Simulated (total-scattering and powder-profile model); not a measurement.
# How small crystallites broaden the lines of ScGa₃

ScGa₃ (space group Pm3̄m, No. 221), a = 4.095 Å. The lines were simulated for Cu Kα₁ and Kα₂ radiation with everything equal but the crystallites: large ones, ones of 50 nm and 8 nm, and ones with a microstrain of 0.4 %. The left panel shows the shape that the simulation gives one line, without its neighbours; the right one shows the widths of all lines. All widths are those of the Kα₁ line alone; the Kα₂ line beside it widens the peak that is measured.

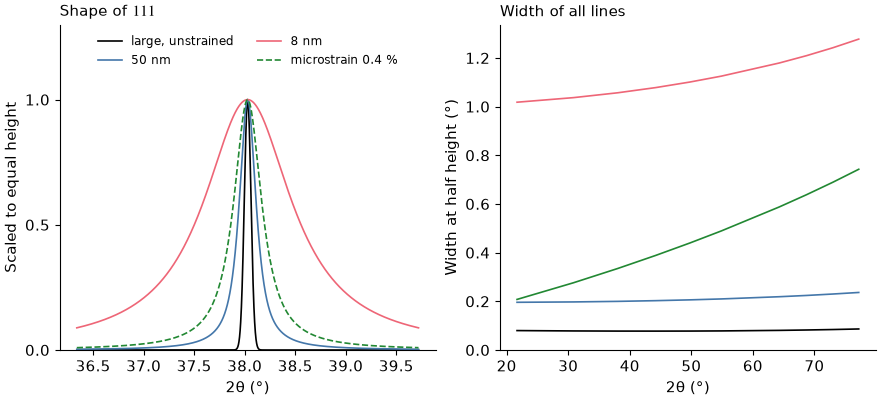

(111) at 38.0° is 0.078° wide for large, unstrained crystallites, which is the instrument's share, and 1.057° for crystallites of 8 nm. Scherrer's formula D = 0.9λ/(β cos θ), with the difference of 0.979° as β, gives 8.6 nm, close to the 8 nm put in. Microstrain, a spread of the lattice constants, broadens lines by 4ε tan θ and so acts most at high angles (0.208° to 0.743° wide over this range at 0.4 %), while the size broadens them by 1/cos θ, nearly evenly at low angles. That difference tells the two apart.
